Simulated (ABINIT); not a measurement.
## TlBr (Pm-3m): G0W0 in ABINIT against the screening cutoff in the self-energy

Aim: move the screening cutoff in the self-energy of a G0W0 run on TlBr (Pm-3m) over a wide range.

Calculated with ABINIT 10.8.3; PBE and many-body steps on it, plane waves.

**1. Starting point**

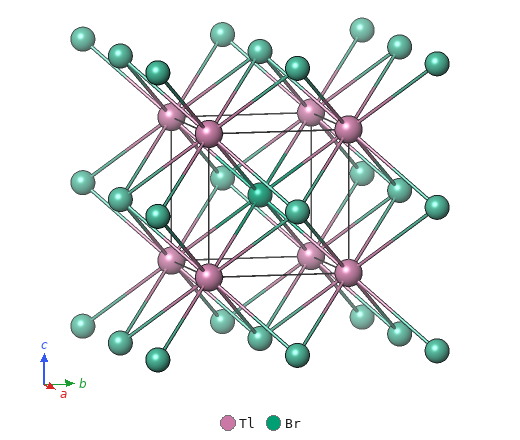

The cell as given, slightly off an axis (thallium pink, bromine teal). Some periodic images of atoms are drawn too.

Coordinates:

```cif
data_structure
_symmetry_space_group_name_H-M 'Pm-3m'
_symmetry_Int_Tables_number 221
_cell_length_a 3.9800
_cell_length_b 3.9800
_cell_length_c 3.9800
_cell_angle_alpha 90.000
_cell_angle_beta 90.000
_cell_angle_gamma 90.000
_cell_volume 63.04
loop_
_atom_site_label
_atom_site_type_symbol
_atom_site_symmetry_multiplicity
_atom_site_Wyckoff_symbol
_atom_site_fract_x
_atom_site_fract_y
_atom_site_fract_z
_atom_site_occupancy
Tl1 Tl 1 a 0.00000 0.00000 0.00000 1
Br1 Br 1 b 0.50000 0.50000 0.50000 1
```

The cell and positions come from the Crystallography Open Database and are kept as given unless a step says otherwise. Spin-orbit coupling is left out unless a step names it.

**2. Screening, 4×4×4 mesh, 575 bands, screening to 326.5 eV**

This step: ABINIT 10.8.3; RPA screening on PBE, plane waves, norm-conserving pseudopotentials.

The RPA dielectric matrix is built and inverted for each q.

Contents of run.abi:

```
acell 3*1.0 Angstrom
rprim 
  3.980000000000 0.000000000000 0.000000000000
  0.000000000000 3.980000000000 0.000000000000
  0.000000000000 0.000000000000 3.980000000000
ntypat 2
znucl 81 35
natom 2
typat 1 2
xred 
  0.000000000000 0.000000000000 0.000000000000
  0.500000000000 0.500000000000 0.500000000000
pp_dirpath "pseudos"
pseudos "Tl.upf, Br.upf"
ecut 27
ngkpt 4 4 4
nshiftk 1
shiftk 0 0 0
kptopt 1
chksymbreak 0
istwfk *1
occopt 1
irdwfk 1
optdriver 3
nband 575
ecuteps 12
inclvkb 2
awtr 1
symchi 1
indata_prefix "in"
outdata_prefix "out"
tmpdata_prefix "tmp"
```

Run with:

```console
> OMP_NUM_THREADS=1 mpirun -n 4 abinit run.abi > log
```

The log of the run:

```text
.Version 10.8.3 of ABINIT. v10.8.2 released Aug 2026.

 Symmetries : space group Pm -3 m (#221); Bravais cP (primitive cubic)
[... echo of the input left out ...]
== DATASET  1 ==================================================================
-   mpi_nproc: 4, omp_nthreads: 1 (-1 if OMP is not activated)

--- !DatasetInfo
iteration_state: {dtset: 1, }
dimensions: {natom: 2, nkpt: 10, mband: 575, nsppol: 1, nspinor: 1, nspden: 1, mpw: 2897, }
cutoff_energies: {ecut:  27.0, pawecutdg:  -1.0, }
electrons: {nelect:   2.00000000E+01, charge:   0.00000000E+00, occopt:   1.00000000E+00, tsmear:   1.00000000E-02, }

 SCREENING: Calculation of the susceptibility and dielectric matrices

 Based on a program developped by R.W. Godby, V. Olevano, G. Onida, and L. Reining.
 Incorporated in ABINIT by V. Olevano, G.-M. Rignanese, and M. Torrent.
.Using double precision arithmetic ; gwpc =  8

[... cell and pseudopotentials left out ...]
--------------------------------------------------------------------------------

 ==== K-mesh for the wavefunctions ====
 Number of points in the irreducible wedge :    10
[... list of points left out ...]
 Together with 48 symmetry operations and time-reversal symmetry
 yields    64 points in the full Brillouin Zone.

 ==== Q-mesh for the screening function ====
 Number of points in the irreducible wedge :    10
[... list of points left out ...]
 Together with 48 symmetry operations and time-reversal symmetry
 yields    64 points in the full Brillouin Zone.

 setmesh: FFT mesh size selected  =    30x   30x   30
          total number of points  =        27000

 vcoul_init : cutoff-mode = AUXILIARY_FUNCTION
 q-points for optical limit:   1
     1)      0.000010    0.000020    0.000030

- screening: taking advantage of time-reversal symmetry
- Maximum band index for partially occupied states nbvw = 10
- Remaining bands to be divided among processors   nbcw = 565
- Number of bands treated by each node ~141

 Number of electrons calculated from density =   20.0000; Expected =   20.0000
 average of density, n =  0.047009
 r_s =    1.7189
 omega_plasma =   20.9145 [eV]

 calculating chi0 at frequencies [eV] :
  1    0.000000E+00    0.000000E+00
  2    0.000000E+00    2.091451E+01

--------------------------------------------------------------------------------
  q-point number  1        q = ( 0.000000, 0.000000, 0.000000) [r.l.u.]
--------------------------------------------------------------------------------
[... chi0 elements left out ...]
 For q-point:  0.000010 0.000020 0.000030
  dielectric constant =   6.5308
  dielectric constant without local fields =   7.7115

  Average fulfillment of the sum rule on Im[epsilon] for q-point    1 :    146.27  [%]
[... wings left out ...]
  q-point number  2        q = ( 0.250000, 0.000000, 0.000000) [r.l.u.]
--------------------------------------------------------------------------------
[... chi0 elements left out ...]
  Average fulfillment of the sum rule on Im[epsilon] for q-point    2 :    167.19  [%]

 [... 8 further q-points ...]
```

Run time: 6.9 min. Hardware: 4 MPI ranks of AMD EPYC 7R13 (Zen 3), shared host; peak memory 3.5 GiB.

This step gave:

- ε∞ with local fields, on this mesh, along the program's q direction: 6.531
- the same without local fields: 7.712
- plasma frequency: 20.91 eV
- plane waves in the screening matrix: 847

Local fields lower ε∞ by 15 %. On a Γ-centred mesh this coarse the value itself is usually too large, while a short band sum pulls it down.

**3. 1.2 Ha**

This step: G0W0 on PBE, plane waves, norm-conserving pseudopotentials.

run.abi, as its differences from that of step 2:

```diff
@@ -23,8 +23,17 @@
 irdwfk 1
-optdriver 3
+optdriver 4
 nband 575
-ecuteps 12
-inclvkb 2
-awtr 1
-symchi 1
+gwcalctyp 0
+ecutsigx 27
+symsigma 1
+nkptgw 2
+kptgw 
+  0.5000000000 0.0000000000 0.0000000000
+  0.0000000000 0.0000000000 0.0000000000
+bdgw 
+  8 13
+  8 12
+ecuteps 1.2
+irdscr 1
+ppmodel 1
 indata_prefix "in"
```

The log of the run:

```text
.Version 10.8.3 of ABINIT. v10.8.2 released Aug 2026.

 Symmetries : space group Pm -3 m (#221); Bravais cP (primitive cubic)
[... echo of the input left out ...]
== DATASET  1 ==================================================================
-   mpi_nproc: 4, omp_nthreads: 1 (-1 if OMP is not activated)

--- !DatasetInfo
iteration_state: {dtset: 1, }
dimensions: {natom: 2, nkpt: 10, mband: 575, nsppol: 1, nspinor: 1, nspden: 1, mpw: 2897, }
cutoff_energies: {ecut:  27.0, pawecutdg:  -1.0, }
electrons: {nelect:   2.00000000E+01, charge:   0.00000000E+00, occopt:   1.00000000E+00, tsmear:   1.00000000E-02, }

 SIGMA: Calculation of the GW corrections

 Based on a program developped by R.W. Godby, V. Olevano, G. Onida, and L. Reining.
 Incorporated in ABINIT by V. Olevano, G.-M. Rignanese, and M. Torrent.
.Using double precision arithmetic ; gwpc =  8

[... cell and pseudopotentials left out ...]
--------------------------------------------------------------------------------

 ==== K-mesh for the wavefunctions ====
 Number of points in the irreducible wedge :    10
[... list of points left out ...]
 Together with 48 symmetry operations and time-reversal symmetry
 yields    64 points in the full Brillouin Zone.

 ==== Q-mesh for screening function ====
 Number of points in the irreducible wedge :    10
[... list of points left out ...]
 Together with 48 symmetry operations and time-reversal symmetry
 yields    64 points in the full Brillouin Zone.

 vcoul_init : cutoff-mode = AUXILIARY_FUNCTION
 q-points for optical limit:   1
     1)      0.000010    0.000020    0.000030
 setmesh: FFT mesh size selected  =    36x   36x   36
          total number of points  =        46656

 Number of electrons calculated from density =   20.0000; Expected =   20.0000
 average of density, n =  0.047009
 r_s =    1.7189
 omega_plasma =   20.9145 [eV]

 === KS Band Gaps ===
  >>>> For spin  1
   Minimum direct gap =   1.8632 [eV], located at k-point      :   0.5000  0.0000  0.0000
   Fundamental gap    =   1.8632 [eV], Top of valence bands at :   0.5000  0.0000  0.0000
                                       Bottom of conduction at :   0.5000  0.0000  0.0000
 SIGMA fundamental parameters:
 PLASMON POLE MODEL  1
 number of plane-waves for SigmaX                 2897
 number of plane-waves for SigmaC and W             27
 number of plane-waves for wavefunctions          2897
 number of bands                                   575
 number of independent spin polarizations            1
 number of spinorial components                      1
 number of k-points in IBZ                          10
 number of q-points in IBZ                          10
 number of symmetry operations                      48
 number of k-points in BZ                           64
 number of q-points in BZ                           64
 number of frequencies for dSigma/dE                 9
 frequency step for dSigma/dE [eV]                0.25
 number of omega for Sigma on real axis              0
 max omega for Sigma on real axis  [eV]           0.00
 zcut for avoiding poles [eV]                     0.10

 EPSILON^-1 parameters (SCR file):
 dimension of the eps^-1 matrix on file            847
 dimension of the eps^-1 matrix used                27
 number of plane-waves for wavefunctions          2897
 number of bands                                   575
 number of q-points in IBZ                          10
 number of frequencies                               2
 number of real frequencies                          1
 number of imag frequencies                          1

 matrix elements of self-energy operator (all in [eV])

 Perturbative Calculation

--- !SelfEnergy_ee
iteration_state: {dtset: 1, }
kpoint     : [   0.500,    0.000,    0.000, ]
spin       : 1
KS_gap     :    1.863
QP_gap     :    2.397
Delta_QP_KS:    0.534
data: !SigmaeeData |
     Band     E0 <VxcDFT>   SigX SigC(E0)      Z dSigC/dE  Sig(E)    E-E0       E
        8   1.391 -13.039 -16.517   2.829   0.800  -0.250 -13.558  -0.519   0.873
        9   1.391 -13.039 -16.517   2.829   0.800  -0.250 -13.558  -0.519   0.873
       10   2.190 -13.337 -15.807   1.812   0.812  -0.232 -13.871  -0.534   1.656
       11   4.053  -8.631  -5.809  -2.822   0.827  -0.209  -8.631  -0.000   4.053
       12   7.964  -9.444  -5.852  -3.288   0.819  -0.221  -9.195   0.249   8.213
       13   7.964  -9.444  -5.852  -3.288   0.819  -0.221  -9.195   0.249   8.213

--- !SelfEnergy_ee
iteration_state: {dtset: 1, }
kpoint     : [   0.000,    0.000,    0.000, ]
spin       : 1
KS_gap     :    8.318
QP_gap     :    9.365
Delta_QP_KS:    1.047
data: !SigmaeeData |
     Band     E0 <VxcDFT>   SigX SigC(E0)      Z dSigC/dE  Sig(E)    E-E0       E
        8   0.893 -12.379 -16.109   2.889   0.797  -0.255 -13.050  -0.670   0.222
        9   0.893 -12.379 -16.109   2.889   0.797  -0.255 -13.050  -0.670   0.222
       10   0.893 -12.379 -16.109   2.889   0.797  -0.255 -13.050  -0.670   0.222
       11   9.211  -8.096  -3.650  -3.987   0.821  -0.218  -7.719   0.377   9.588
       12   9.211  -8.096  -3.650  -3.987   0.821  -0.218  -7.719   0.377   9.588

== END DATASET(S) ==============================================================
================================================================================

 -outvars: echo values of variables after computation  --------
           etotal      0.0000000000E+00
            nband         575
             nkpt          10
          spgroup         221
 [... the other variables as echoed above ...]

 Calculation completed.
```

Wall time 7.4 s (4 MPI ranks); peak memory 1.8 GiB.

Numbers from this step:

```
G0W0 gap on the points computed              : 2.397 eV
starting gap on the mesh                     : 1.863 eV
k of the valence top                         : 0.5, 0, 0
k of the conduction bottom                   : 0.5, 0, 0
Z at the valence top                         : 0.812
Z at the conduction bottom                   : 0.827
least direct G0W0 gap on the computed points : 2.397 eV
```

**4. 2.4 Ha**

run.abi, as its differences from that of step 3:

```diff
@@ -35,3 +35,3 @@
   8 12
-ecuteps 1.2
+ecuteps 2.4
 irdscr 1
```

The log of the run:

```text
.Version 10.8.3 of ABINIT. v10.8.2 released Aug 2026.

 Symmetries : space group Pm -3 m (#221); Bravais cP (primitive cubic)
[... echo of the input left out ...]
== DATASET  1 ==================================================================
-   mpi_nproc: 4, omp_nthreads: 1 (-1 if OMP is not activated)

--- !DatasetInfo
iteration_state: {dtset: 1, }
dimensions: {natom: 2, nkpt: 10, mband: 575, nsppol: 1, nspinor: 1, nspden: 1, mpw: 2897, }
cutoff_energies: {ecut:  27.0, pawecutdg:  -1.0, }
electrons: {nelect:   2.00000000E+01, charge:   0.00000000E+00, occopt:   1.00000000E+00, tsmear:   1.00000000E-02, }

 SIGMA: Calculation of the GW corrections

 Based on a program developped by R.W. Godby, V. Olevano, G. Onida, and L. Reining.
 Incorporated in ABINIT by V. Olevano, G.-M. Rignanese, and M. Torrent.
.Using double precision arithmetic ; gwpc =  8

[... cell and pseudopotentials left out ...]
--------------------------------------------------------------------------------

 ==== K-mesh for the wavefunctions ====
 Number of points in the irreducible wedge :    10
[... list of points left out ...]
 Together with 48 symmetry operations and time-reversal symmetry
 yields    64 points in the full Brillouin Zone.

 ==== Q-mesh for screening function ====
 Number of points in the irreducible wedge :    10
[... list of points left out ...]
 Together with 48 symmetry operations and time-reversal symmetry
 yields    64 points in the full Brillouin Zone.

 vcoul_init : cutoff-mode = AUXILIARY_FUNCTION
 q-points for optical limit:   1
     1)      0.000010    0.000020    0.000030
 setmesh: FFT mesh size selected  =    36x   36x   36
          total number of points  =        46656

 Number of electrons calculated from density =   20.0000; Expected =   20.0000
[...]
number of omega for Sigma on real axis              0
 max omega for Sigma on real axis  [eV]           0.00
 zcut for avoiding poles [eV]                     0.10

 EPSILON^-1 parameters (SCR file):
 dimension of the eps^-1 matrix on file            847
 dimension of the eps^-1 matrix used                81
 number of plane-waves for wavefunctions          2897
 number of bands                                   575
 number of q-points in IBZ                          10
 number of frequencies                               2
 number of real frequencies                          1
 number of imag frequencies                          1

 matrix elements of self-energy operator (all in [eV])

 Perturbative Calculation

--- !SelfEnergy_ee
iteration_state: {dtset: 1, }
kpoint     : [   0.500,    0.000,    0.000, ]
spin       : 1
KS_gap     :    1.863
QP_gap     :    2.677
Delta_QP_KS:    0.814
data: !SigmaeeData |
     Band     E0 <VxcDFT>   SigX SigC(E0)      Z dSigC/dE  Sig(E)    E-E0       E
        8   1.391 -13.039 -16.517   2.520   0.789  -0.268 -13.794  -0.755   0.637
        9   1.391 -13.039 -16.517   2.520   0.789  -0.268 -13.794  -0.755   0.637
       10   2.190 -13.337 -15.807   1.423   0.800  -0.250 -14.175  -0.838   1.352
[...]
--- !SelfEnergy_ee
iteration_state: {dtset: 1, }
kpoint     : [   0.000,    0.000,    0.000, ]
spin       : 1
KS_gap     :    8.318
QP_gap     :    9.500
Delta_QP_KS:    1.182
data: !SigmaeeData |
     Band     E0 <VxcDFT>   SigX SigC(E0)      Z dSigC/dE  Sig(E)    E-E0       E
[...]
11   9.211  -8.096  -3.650  -4.079   0.819  -0.221  -7.795   0.300   9.511
       12   9.211  -8.096  -3.650  -4.079   0.819  -0.221  -7.795   0.300   9.511

== END DATASET(S) ==============================================================
================================================================================

 -outvars: echo values of variables after computation  --------
           etotal      0.0000000000E+00
            nband         575
             nkpt          10
          spgroup         221
 [... the other variables as echoed above ...]

 Calculation completed.
```

Elapsed: 13 s, on 4 MPI ranks; peak memory 1.8 GiB.

This step gave:

| Quantity | Value |
| --- | --- |
| G0W0 gap on the points computed | 2.678 eV |
| starting gap on the mesh | 1.863 eV |
| k of the valence top | 0.5, 0, 0 |
| k of the conduction bottom | 0.5, 0, 0 |
| Z at the valence top | 0.8 |
| Z at the conduction bottom | 0.823 |
| least direct G0W0 gap on the computed points | 2.678 eV |

**5. 4.2 Ha**

The self-energy is evaluated for the states that the input lists, and the levels follow from it, in one-shot runs by the linearised quasiparticle equation.

run.abi, as its differences from that of step 4:

```diff
@@ -35,3 +35,3 @@
   8 12
-ecuteps 2.4
+ecuteps 4.2
 irdscr 1
```

The log of the run:

```text
.Version 10.8.3 of ABINIT. v10.8.2 released Aug 2026.

 Symmetries : space group Pm -3 m (#221); Bravais cP (primitive cubic)
[... echo of the input left out ...]
== DATASET  1 ==================================================================
-   mpi_nproc: 4, omp_nthreads: 1 (-1 if OMP is not activated)

--- !DatasetInfo
iteration_state: {dtset: 1, }
dimensions: {natom: 2, nkpt: 10, mband: 575, nsppol: 1, nspinor: 1, nspden: 1, mpw: 2897, }
cutoff_energies: {ecut:  27.0, pawecutdg:  -1.0, }
[...]
Band     E0 <VxcDFT>   SigX SigC(E0)      Z dSigC/dE  Sig(E)    E-E0       E
[...]
11   9.211  -8.096  -3.650  -4.106   0.819  -0.222  -7.818   0.278   9.489
       12   9.211  -8.096  -3.650  -4.106   0.819  -0.222  -7.818   0.278   9.489

== END DATASET(S) ==============================================================
================================================================================

 -outvars: echo values of variables after computation  --------
           etotal      0.0000000000E+00
            nband         575
             nkpt          10
          spgroup         221
 [... the other variables as echoed above ...]

 Calculation completed.
```

Elapsed: 34 s, on 4 MPI ranks; peak memory 2.1 GiB.

This step gave:

```
G0W0 gap on the points computed              : 2.81 eV
starting gap on the mesh                     : 1.863 eV
k of the valence top                         : 0.5, 0, 0
k of the conduction bottom                   : 0.5, 0, 0
least direct G0W0 gap on the computed points : 2.81 eV
```

The gap on the mesh goes from 1.86 eV to 2.81 eV, a correction of +0.95 eV.

**6. 6 Ha**

run.abi, as its differences from that of step 5:

```diff
@@ -35,3 +35,3 @@
   8 12
-ecuteps 4.2
+ecuteps 6
 irdscr 1
```

The log of the run:

```text
.Version 10.8.3 of ABINIT. v10.8.2 released Aug 2026.

 Symmetries : space group Pm -3 m (#221); Bravais cP (primitive cubic)
[... echo of the input left out ...]
== DATASET  1 ==================================================================
-   mpi_nproc: 4, omp_nthreads: 1 (-1 if OMP is not activated)

--- !DatasetInfo
iteration_state: {dtset: 1, }
dimensions: {natom: 2, nkpt: 10, mband: 575, nsppol: 1, nspinor: 1, nspden: 1, mpw: 2897, }
cutoff_energies: {ecut:  27.0, pawecutdg:  -1.0, }
[...]
Band     E0 <VxcDFT>   SigX SigC(E0)      Z dSigC/dE  Sig(E)    E-E0       E
[...]
11   9.211  -8.096  -3.650  -4.120   0.818  -0.222  -7.829   0.266   9.477
       12   9.211  -8.096  -3.650  -4.120   0.818  -0.222  -7.829   0.266   9.477

== END DATASET(S) ==============================================================
================================================================================

 -outvars: echo values of variables after computation  --------
           etotal      0.0000000000E+00
            nband         575
             nkpt          10
          spgroup         221
 [... the other variables as echoed above ...]

 Calculation completed.
```

Run time: 87 s. Hardware: 4 MPI ranks; peak memory 2.2 GiB; 5.8 min of CPU time.

This step gave:

| Item | Value |
| --- | --- |
| G0W0 gap on the points computed | 2.879 eV |
| starting gap on the mesh | 1.863 eV |
| k of the valence top | 0.5, 0, 0 |
| k of the conduction bottom | 0.5, 0, 0 |
| least direct G0W0 gap on the computed points | 2.879 eV |

Against the run before, the gap moves by +0.069 eV.

(Part 1 of 2 ends here.)

[Paths, hosts, dates, memory and timing lines, banners, echoed tables and standing remarks are left out of the program output.]

[Logs are printed without paths, hosts, clocks, repeated set-up lines and the standing remarks that a program may print on its own settings, such as how far it seeks lower states.]

[Runs of the session that timed out or met a known fault of the program may be left out.]

[Hosts, paths, dates, database ids (printed as entryN), source tags and the programs' standing remarks are cut or masked in the printed files.]

[G0W0 gaps are taken among the corrected bands and points alone; a level outside them can change the order at an edge.]

[Where the unnamed code stands beside ABINIT at settings called matched, ABINIT's density can come from a denser mesh and the files from another edition; pairs whose starting gaps differed by over 0.03 eV were left out, so agreement reads better than it is.]
